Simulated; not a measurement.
# SiH (doublet): correlated methods under varied settings

Aim: run SiH (doublet) at one geometry under a spread of methods, basis sets, frozen cores, active spaces and options, and see what each costs and gives.

Program: an electronic-structure code, Gaussian basis. Level of theory: the settings change from run to run. These are calculated values, not measurements.

## (1) What is computed

The geometry is a PBE0/def2-TZVPD stationary point (not a proven minimum) of the parent state, kept for this charge and spin.

2 atoms, charge 0, spin multiplicity 2.

Atoms are counted from 1 here; the program's logs count them from 0.

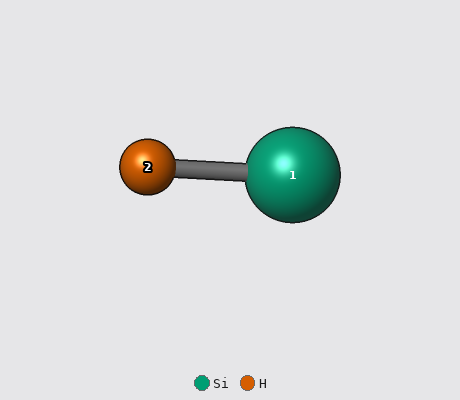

The geometry (silicon teal, hydrogen orange); atoms are numbered from 1 in the order of the file.

## (2) CASSCF(1,2)/aug-cc-pVDZ

File in.yaml:

```yaml
crystal:
  periodic: [false, false, false]
  atoms:
    - {symbol: Si, position_ang: [0.000000, 0.000000, 0.000000]}
    - {symbol: H, position_ang: [0.000000, 0.000000, 1.557600]}
basis:
  gaussian: {orbitals: aug-cc-pVDZ}
magnetization: {spin_polarized: false, initial_magnetization: 1}
correlation: {active_space: {window: {electrons: 1, orbitals: 2}}}
```

Started as:

```bash
dft run in.yaml --threads 1 --pin off --events-out ev --progress --plain --max-ram 2393MiB
```

The log of the run:

```text
Functional definition: HF
  name "HF"
  cite "Fock, Z. Phys. 61, 126 (1930) doi:10.1007/BF01340294"
  parent pbe
  exchange = exact_x
  correlation = 0
363 factors; integrals over basis functions are off by at most 1.0e-3 eV
mean field evaluation 1: about -7875.3188 eV, gradient 6.0e0 eV
mean field evaluation 2: about -7875.3188 eV, gradient 6.0e0 eV
mean field evaluation 4: about -7875.6717 eV, gradient 4.8e-1 eV
mean field evaluation 8: about -7875.6740 eV, gradient 6.2e-5 eV
mean field evaluation 16: about -7875.6740 eV, gradient 2.8e-5 eV
mean field -7875.67404142 eV, -289.4256826985 hartree, gradient 1.2e-6 eV, S^2 0.750000; 2 other end points of the search recorded, 0 dependent functions left out
reference -7875.67404142 eV, -289.4256826985 hartree; 8, 7 occupied and 28, 29 virtual orbitals, 363 factors
state -7875.67404142 eV, -289.4256826985 hartree
Total energy: -7875.67404142 eV, -289.4256826985 hartree
```

Wall time 0.24 s (1 thread of Intel Xeon 6975P-C, shared host).

From the report: 2 determinants; active occupations 1.00, 0.00. With so small a space the active step adds no correlation: the energy is the mean field's.

## (3) BCCD on ROHF/def2-SVPD

File in.yaml:

```yaml
crystal:
  periodic: [false, false, false]
  atoms:
    - {symbol: Si, position_ang: [0.000000, 0.000000, 0.000000]}
    - {symbol: H, position_ang: [0.000000, 0.000000, 1.557600]}
basis:
  gaussian: {orbitals: def2-SVPD}
magnetization: {spin_polarized: false, initial_magnetization: 1}
correlation: {method: bccd, electrons: outside_noble_gas}
accuracy: high
scf: {omitted_lower_state_checks: [cluster_reference]}
```

Launched as before.

The log of the run (excerpt; [...] marks lines left out):

```text
Functional definition: HF
  name "HF"
  cite "Fock, Z. Phys. 61, 126 (1930) doi:10.1007/BF01340294"
  parent pbe
[...]
493 factors; integrals over basis functions are off by at most 3.9e-9 eV
[...]
mean field -7873.08976819 eV, -289.3307124091 hartree, gradient 5.1e-8 eV, S^2 0.750000; 2 other end points of the search recorded, 0 dependent functions left out
5 core orbitals not correlated: weight in the atoms' cores, before any rotation towards them, 1.000 or more for the frozen orbitals, at most 0.000 for the correlated occupied ones
reference -7873.08976819 eV, -289.3307124091 hartree; 3, 2 occupied and 24, 25 virtual orbitals, 493 factors
second order -1.90913600 eV of doubles, -0.06766617 eV of singles
cycle   1  -2.44121586 eV  change   -4.6e-1 eV  update   6.2e-2
[...]
cycle  21  -2.64201940 eV  change   4.9e-11 eV  update  5.6e-10
Total energy: -7875.73178759 eV, -289.4278048311 hartree
Checks for a lower state left out: cluster_reference
```

Run time: 0.48 s. Hardware: 1 thread of Intel Xeon 6975P-C, shared host.

From the report: correlation -2.6420 eV; largest double amplitude 0.08.

## (4) BCCD(T) on UHF/cc-pVTZ

File in.yaml:

```yaml
crystal:
  periodic: [false, false, false]
  atoms:
    - {symbol: Si, position_ang: [0.000000, 0.000000, 0.000000]}
    - {symbol: H, position_ang: [0.000000, 0.000000, 1.557600]}
basis:
  gaussian: {orbitals: cc-pVTZ}
magnetization: {spin_polarized: true, initial_magnetization: 1}
correlation: {method: bccd_t, electrons: outside_noble_gas, diis_vectors: 1}
scf: {omitted_lower_state_checks: [cluster_reference]}
```

Same command.

The log of the run (excerpt; [...] marks lines left out):

```text
Functional definition: HF
  name "HF"
  cite "Fock, Z. Phys. 61, 126 (1930) doi:10.1007/BF01340294"
  parent pbe
[...]
280 factors; integrals over basis functions are off by at most 6.7e-4 eV
[...]
mean field -7876.02280309 eV, -289.4384994536 hartree, gradient 9.5e-8 eV, S^2 0.778237; 6 other end points of the search recorded, 0 dependent functions left out
5 core orbitals not correlated: weight in the atoms' cores, before any rotation towards them, 1.000 or more for the frozen orbitals, at most 0.000 for the correlated occupied ones
reference -7876.02280309 eV, -289.4384994536 hartree; 3, 2 occupied and 40, 41 virtual orbitals, 280 factors
second order -2.18898486 eV of doubles, -0.00000000 eV of singles
cycle   1  -2.62779573 eV  change   -4.4e-1 eV  update   6.3e-2
[...]
cycle  25  -2.84637877 eV  change    1.5e-7 eV  update   5.5e-6
perturbative correction -0.08709490 eV, -0.0032006786 hartree
Total energy: -7878.95627677 eV, -289.5463026228 hartree
Checks for a lower state left out: cluster_reference
```

It took 0.78 s on 1 thread of Intel Xeon 6975P-C, shared host.

From the report: ⟨S²⟩ of the determinant 0.778 (pure doublet: 0.75); correlation -2.9335 eV; largest double amplitude 0.08.

## (5) HF/def2-mTZVP

File in.yaml:

```yaml
crystal:
  periodic: [false, false, false]
  atoms:
    - {symbol: Si, position_ang: [0.000000, 0.000000, 0.000000]}
    - {symbol: H, position_ang: [0.000000, 0.000000, 1.557600]}
basis:
  gaussian: {orbitals: def2-mTZVP}
magnetization: {spin_polarized: false, initial_magnetization: 1}
hamiltonian: {xc: hf}
output: {orbitals: {seedname: orbitals}}
```

The command is unchanged.

The log of the run:

```text
Functional definition: HF
  name "HF"
  cite "Fock, Z. Phys. 61, 126 (1930) doi:10.1007/BF01340294"
  parent pbe
  exchange = exact_x
  correlation = 0
218 factors; integrals over basis functions are off by at most 7.6e-4 eV
mean field evaluation 1: about -7875.3228 eV, gradient 5.8e0 eV
mean field evaluation 2: about -7875.3228 eV, gradient 5.8e0 eV
mean field evaluation 4: about -7875.6005 eV, gradient 4.5e-1 eV
mean field evaluation 8: about -7875.6017 eV, gradient 1.0e-5 eV
mean field -7875.60167620 eV, -289.4230233257 hartree, gradient 1.1e-5 eV, S^2 0.750000; 0 other end points of the search recorded, 0 dependent functions left out
reference -7875.60167620 eV, -289.4230233257 hartree; 8, 7 occupied and 17, 18 virtual orbitals, 218 factors
Total energy: -7875.60167620 eV, -289.4230233257 hartree
```

Run time: 0.09 s. Hardware: 1 thread of Intel Xeon 6975P-C, shared host.

## (6) CISD/cc-pVTZ

File in.yaml:

```yaml
crystal:
  periodic: [false, false, false]
  atoms:
    - {symbol: Si, position_ang: [0.000000, 0.000000, 0.000000]}
    - {symbol: H, position_ang: [0.000000, 0.000000, 1.557600]}
basis:
  gaussian: {orbitals: cc-pVTZ}
magnetization: {spin_polarized: false, initial_magnetization: 1}
correlation: {active_space: {ras: {orbitals: [2, 1, 40], electrons: 5, max_holes: 2, max_particles: 2}, fixed_orbitals: true}}
output: {forces: true}
```

Launched as before.

The log of the run (excerpt; [...] marks lines left out):

```text
Functional definition: HF
  name "HF"
  cite "Fock, Z. Phys. 61, 126 (1930) doi:10.1007/BF01340294"
  parent pbe
[...]
280 factors; integrals over basis functions are off by at most 6.7e-4 eV
[...]
mean field -7875.88855223 eV, -289.4335658255 hartree, gradient 1.8e-6 eV, S^2 0.750000; 2 other end points of the search recorded, 0 dependent functions left out
reference -7875.88855223 eV, -289.4335658255 hartree; 8, 7 occupied and 40, 41 virtual orbitals, 280 factors
state -7878.77923582 eV, -289.5397964878 hartree
[...]
Total energy: -7878.77923582 eV, -289.5397964878 hartree
Atom 0 at     0.000000     0.000000     0.000000 Å, force     0.000000    -0.000000     0.453622 eV/Å
Atom 1 at     0.000000     0.000000     1.557600 Å, force    -0.000000     0.000000    -0.453622 eV/Å
Dipole moment:     0.000000    -0.000000     0.012686 e Å
```

Run time: 1.4 s. Hardware: 1 thread of Intel Xeon 6975P-C, shared host.

From the report: 5,083 determinants.

## (7) CISD/aug-cc-pVDZ

File in.yaml:

```yaml
crystal:
  periodic: [false, false, false]
  atoms:
    - {symbol: Si, position_ang: [0.000000, 0.000000, 0.000000]}
    - {symbol: H, position_ang: [0.000000, 0.000000, 1.557600]}
basis:
  gaussian: {orbitals: aug-cc-pVDZ}
magnetization: {spin_polarized: false, initial_magnetization: 1}
correlation: {active_space: {ras: {orbitals: [7, 1, 28], electrons: 15, max_holes: 2, max_particles: 2}, fixed_orbitals: true}}
accuracy: high
output: {forces: true}
```

Launched as before.

The log of the run (excerpt; [...] marks lines left out):

```text
Functional definition: HF
  name "HF"
  cite "Fock, Z. Phys. 61, 126 (1930) doi:10.1007/BF01340294"
  parent pbe
[...]
609 factors; integrals over basis functions are off by at most 3.8e-9 eV
[...]
mean field -7875.67404586 eV, -289.4256828618 hartree, gradient 7.7e-9 eV, S^2 0.750000; 2 other end points of the search recorded, 0 dependent functions left out
reference -7875.67404586 eV, -289.4256828618 hartree; 8, 7 occupied and 28, 29 virtual orbitals, 609 factors
state -7878.40203333 eV, -289.5259345523 hartree
[...]
Total energy: -7878.40203333 eV, -289.5259345523 hartree
Atom 0 at     0.000000     0.000000     0.000000 Å, force     0.000000    -0.000000     0.302915 eV/Å
Atom 1 at     0.000000     0.000000     1.557600 Å, force    -0.000000     0.000000    -0.302915 eV/Å
Dipole moment:    -0.000000    -0.000000     0.001143 e Å
```

It took 4.5 s on 1 thread of Intel Xeon 6975P-C, shared host.

From the report: 28,048 determinants.

## (8) All runs side by side

Where basis and cores are those of an earlier FCI/aug-cc-pVDZ run (-7878.4031 eV), and the state is the same kind, the miss against it is given.

```tsv
level	correlated	functions	energy (eV)	from FCI (meV)	time
CASSCF(1,2)/aug-cc-pVDZ		36	-7875.6740	2729.1	0.24 s
BCCD on ROHF/def2-SVPD	outside noble gas	32	-7875.7318		0.48 s
BCCD(T) on UHF/cc-pVTZ	outside noble gas	48	-7878.9563		0.78 s
HF/def2-mTZVP		25	-7875.6017		0.09 s
CISD/cc-pVTZ	valence	48	-7878.7792		1.4 s
CISD/aug-cc-pVDZ	all	36	-7878.4020		4.5 s
```

## (9) What came out

| quantity | value |
| --- | --- |
| runs | 6 |
| quickest | HF/def2-mTZVP, 0.09 s |
| slowest | CISD/aug-cc-pVDZ, 4.5 s |

In words: Total energies in different bases, with other cores or another treatment of relativity can't be set against each other. CISD/aug-cc-pVDZ took 50 times as long as HF/def2-mTZVP; the jobs differ in more than the method. Hartree-Fock, CASSCF and CASCI lack dynamic correlation by design, so their misses are mostly that.
